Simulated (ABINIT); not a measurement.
# Electron bands of RbCdF₃

RbCdF₃ (space group Pm3̄m, No. 221); a = 4.425 Å. The plot shows bands computed with LDA in ABINIT (a plane-wave cutoff of 1279 eV). Dots are the computed points. Zero is the top of the valence band.

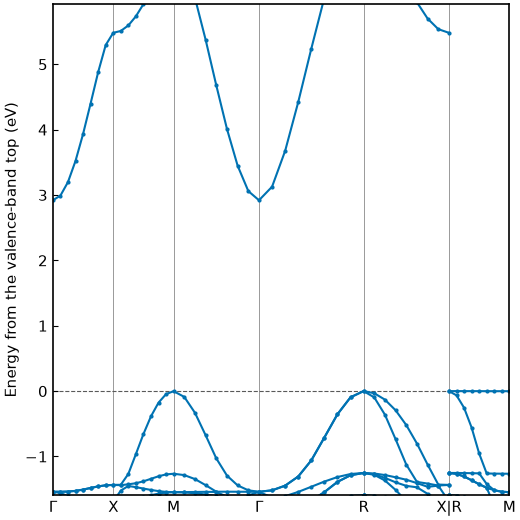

**Where on the path does the valence band peak?** At R. Another maximum, at M, lies only 1 meV lower.

**Where does the lowest empty state lie?** At Γ.

**Is the gap on this path direct, and how large is it?** Indirect, 2.92 eV; the smallest vertical gap is 4.46 eV.

LDA as a rule gives too small a gap, so the measured one is probably larger. The run leaves out spin–orbit coupling, which splits some of these bands by up to a few tenths of an eV. Whether RbCdF₃ takes this structure at room conditions isn't tested here.

Wall times in the study that this comes from, which may hold more runs than are used here (ABINIT, LDA, RbCdF3, 5 atoms, cutoff 47 Ha), all on 4 MPI ranks of Intel Xeon Platinum 8488C (Sapphire Rapids), shared host:

| run | k-mesh | wall time |
| --- | --- | --- |
| SCF | 6×6×6 | 87 s |
| bands | – | 2.2 min |

Each time is that of one step. Some steps read the files of earlier runs, which need not all be listed here.
